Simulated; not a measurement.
# HfBeSi(001) (P6_3/mmc bulk, the cell from a database of computed structures, not from a measurement, 8 atomic planes (those closer than 0.6 Å count as one), 12 Å, Hf-terminated): simulated STM

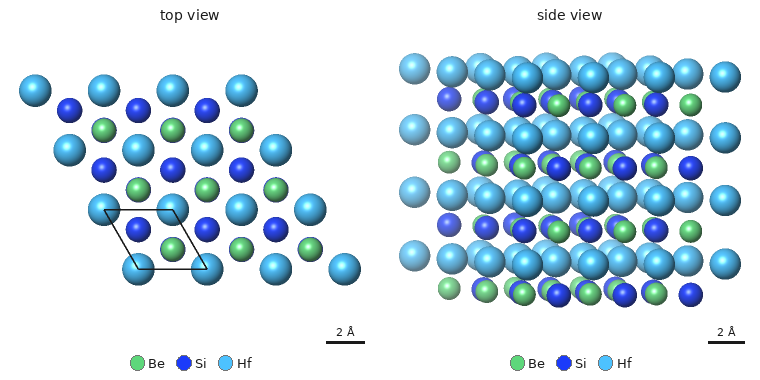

The relaxed structure from above and from the side.

All numbers here come from DFT PBEsol, scalar-relativistic, plane waves, PAW. Cutoff 420 eV, 18 × 18 k-points, Gaussian smearing 0.1 eV, dipole correction. The slab is a cut without reconstruction beyond its cell, at the source's lattice constants, with its lower half held fixed and the rest relaxed. No spin polarisation. Spin–orbit coupling is left out; with Hf it can shift levels and gaps. The run couldn't confirm all of its levels under its output density.

Tersoff–Hamann simulation (s-wave tip); biases are sample biases. Bias windows are sharp sums over the levels of the k mesh.

The calculation's input:

```yaml
crystal:
  lattice:
    - [3.69337329, 0.0, 0.0]
    - [-1.84668664, 3.19855509, 0.0]
    - [0.0, 0.0, 32.4343549237]
  atoms:
    - { symbol: Be, position: [0.3333333331, 0.6666666672, 0.3083150574] }
    - { symbol: Si, position: [0.666666666, 0.3333333331, 0.3083150574] }
    - { symbol: Hf, position: [0.0, 0.0, 0.3630821839] }
    - { symbol: Be, position: [0.666666666, 0.3333333331, 0.4178493103] }
    - { symbol: Si, position: [0.3333333331, 0.6666666672, 0.4178493103] }
    - { symbol: Hf, position: [0.0, 0.0, 0.4726164368] }
    - { symbol: Be, position: [0.3333333331, 0.6666666672, 0.5260819552] }
    - { symbol: Si, position: [0.666666666, 0.3333333331, 0.526704604] }
    - { symbol: Hf, position: [0.0, 0.0, 0.5805568804] }
    - { symbol: Be, position: [0.666666666, 0.3333333331, 0.6355322181] }
    - { symbol: Si, position: [0.3333333331, 0.6666666672, 0.6346671175] }
    - { symbol: Hf, position: [0.0, 0.0, 0.6853859015] }
basis:
  ecutwfc: 420.0
  fft_grid_basis: typed
kpoints:
  mp_grid: { grid: [18, 18, 1] }
hamiltonian:
  xc: pbesol
  pseudopotentials: { kind: paw }
scf:
  occupations: { method: gaussian, width: 0.1 }
output:
  forces: true
  eigenvalues: true
  band_densities:
    - { e_range: [-2.0, -1.0] }
    - { e_range: [-1.0, -0.5] }
    - { e_range: [-0.5, -0.25] }
    - { e_range: [-0.25, 0.0] }
    - { e_range: [0.0, 0.25] }
    - { e_range: [0.25, 0.5] }
    - { e_range: [0.5, 1.0] }
    - { e_range: [1.0, 1.5] }
  band_residual_tolerance: 1.0e-05
  write_potential: true
  elf: true
  write_density: true
  volumetric_format: npy
efield:
  axis: 3
  dipole_correction: true
  ramp_width: 0.04
checkpoint:
  read: start.run
  write: ck
  compress: false
  write_wavefunctions: false
  write_every: 100000
```

Launched as:

```sh
dft run input.yaml --threads 1 --pin off --max-ram 2211MiB --backend cpu --events-out ev --progress --plain --runs-dir out
```

This last single point, started from the relaxation's saved density, took 3.1 min on 1 thread of Arm Neoverse V2, with other jobs on the host, peak memory 1 GiB.

### 1. One image

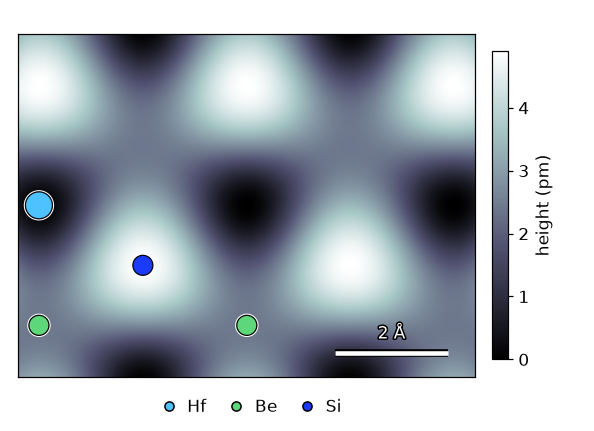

Constant-current image at a set point of 4.1 × 10⁻⁴ e/Å³ of this surface, sample bias −0.25 V. The atoms seen from above are drawn over one corner (deeper ones smaller).

Q: Which atoms or sites appear bright, which dark, and how strong is the contrast?

A: The brightest spots lie over the sites above the Si atoms 1.6 Å below the top plane; the darkest points are over the top Hf atoms. The corrugation is 5 pm at a mean tip height of 3.5 Å. So weak a contrast (5 pm) depends on the k-mesh and on the tip.

### 2. Approach curves

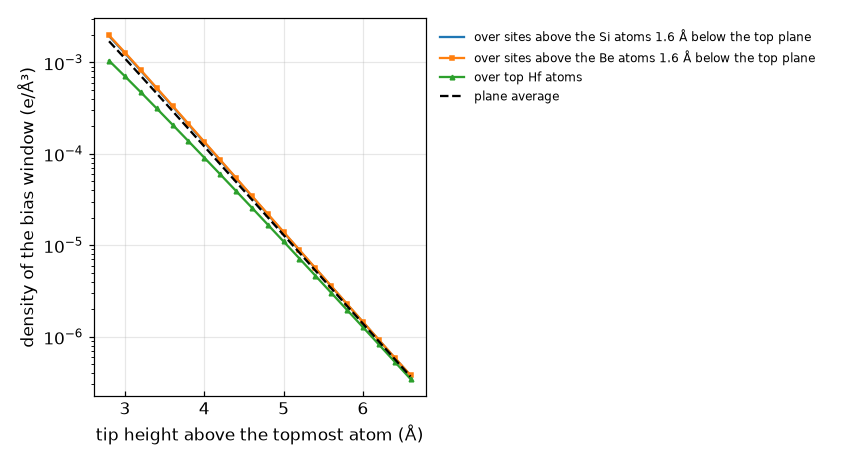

Approach curves over this surface at a sample bias of +0.50 V.

Q: Estimate the decay constant and the apparent barrier, and compare with the vacuum level, which the run puts 4.30 eV above zero bias.

A: Near 4 Å the plane average falls as exp(−2.23 z/Å), a factor of 9.3 per ångström, which gives an apparent barrier of 4.7 eV (0.952 eV Å² times the slope squared). The upper edge of the window lies 3.80 eV under the vacuum level. The apparent barrier is above 3.80 eV. At 4 Å the 0.25 eV of states nearest the upper edge carry 22 % of the density. The value exceeds even the 4.30 eV between the vacuum level and the deepest states of the window, so their depth alone doesn't explain it. States away from the zone centre decay faster, since their momentum along the surface adds to the barrier, and that may account for the rest.

### 3. States by depth

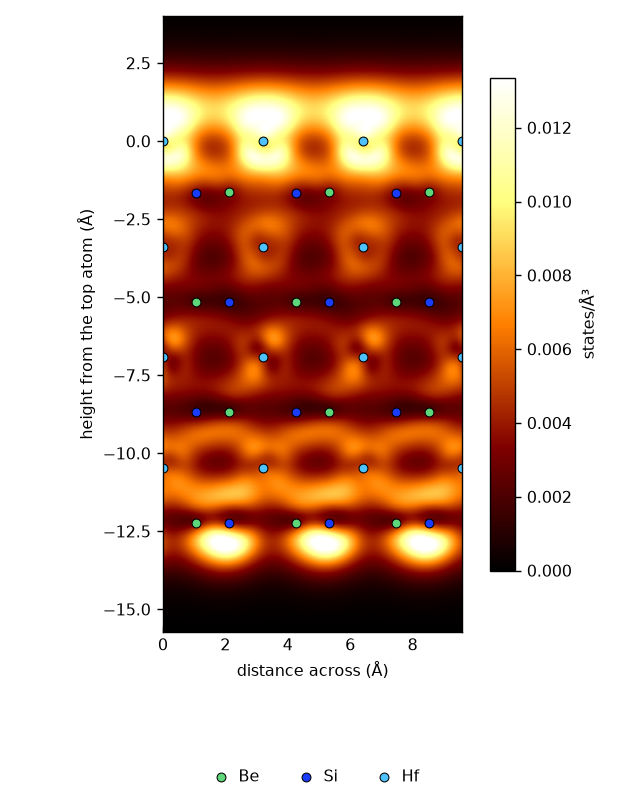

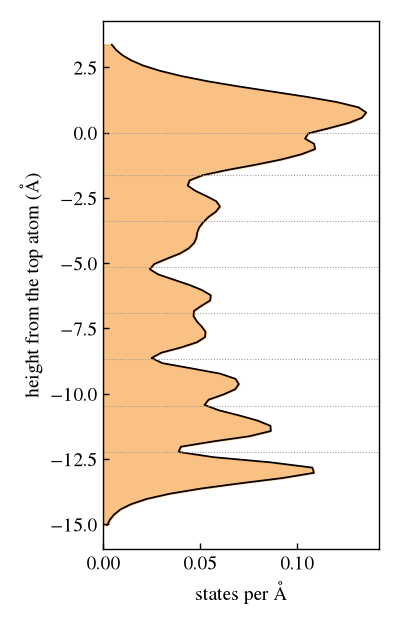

Density of all states between −0.50 and −0.25 eV (zero: the Fermi level) of this surface: side view, averaged along the second cell vector, and the full density summed over planes, the part near the nuclei included (dotted lines mark the atomic planes).

The first picture shows the smooth PAW orbitals' density alone; the shares below count all of it.

Q: Where in the slab do these states sit?

A: The window holds 1.1 states per cell. Shares by plane (space cut midway between planes), top to bottom: Hf 31 %, BeSi 10 %, Hf 8 %, BeSi 6 %, Hf 8 %, BeSi 8 %, Hf 11 %, BeSi 18 %; the outer planes' shares include the vacuum, and density in a gap between layers is shared out between the planes on either side.

### 4. Bias series

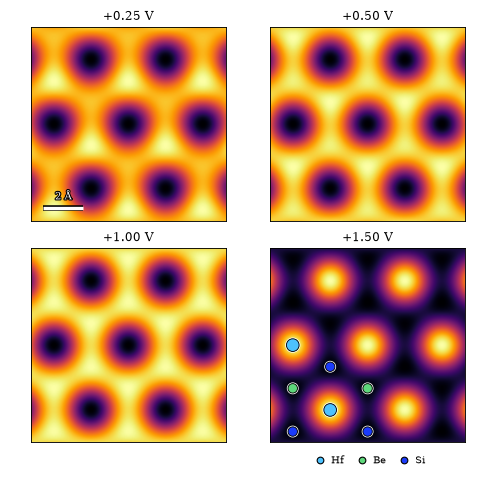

Constant-height images of this surface at 4 sample biases, each on its own colour scale; the last has the atoms seen from above drawn over one corner (deeper ones smaller).

Q: How do the images change with bias?

A:
| bias | height (Å) | bright/dark | brightest over |
| --- | --- | --- | --- |
| +0.25 V | 3.5 | 1.4 | sites above the Si atoms 1.6 Å below the top plane |
| +0.50 V | 3.5 | 1.6 | sites above the Be atoms 1.6 Å below the top plane and sites above the Si atoms 1.6 Å below the top plane |
| +1.00 V | 3.5 | 1.3 | sites above the Be atoms 1.6 Å below the top plane and sites above the Si atoms 1.6 Å below the top plane |
| +1.50 V | 3.5 | 1.3 | top Hf atoms |

The slab has states at the Fermi level, so this model gives a current down to small biases. Its work function (top face) is 4.30 eV.
